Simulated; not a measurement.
# Magnetic order in a calculation of GdOF

GdOF (space group R3̄m, No. 166). Collinear spins, PBEsol+U. Red arrows stand for moments up, blue ones for moments down; the arrows' direction in space is only a way to draw them. Other atoms are drawn small. Thin lines mark a cell that repeats in the calculation.

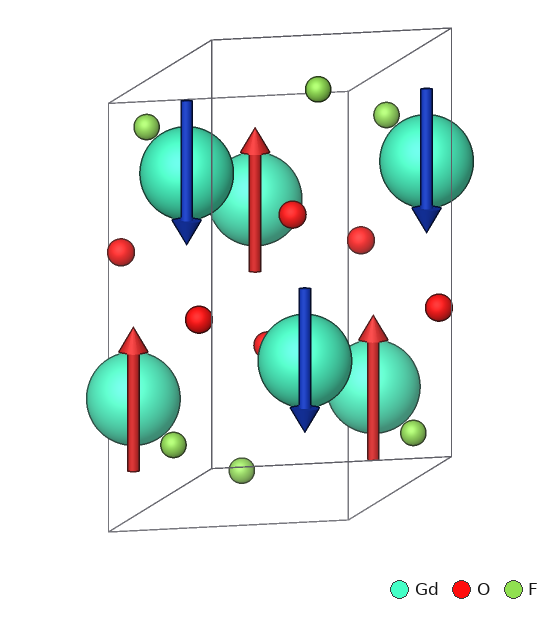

The Gd atoms carry 6.86 μB each, as the program attributes them to the atoms. Counted once each, as many moments point up as down, so the order is antiferromagnetic; the picture shows some atoms more than once. Seen from any one Gd atom, of the 3 Gd at 3.64 Å, 2 are parallel and 1 antiparallel; of the 6 Gd at 3.86 Å, 2 are parallel and 4 antiparallel; of the 3 Gd at 4.18 Å, 2 are parallel and 1 antiparallel. Whether this order is the lowest in energy takes runs of other orders to tell.

Run time: 30 s on 4 threads of Intel Xeon Platinum 8488C (Sapphire Rapids), shared host (SCF, PBEsol+U, spin-polarised, GdOF, 12 atoms, k-mesh 8×4×8, cutoff 420 eV).
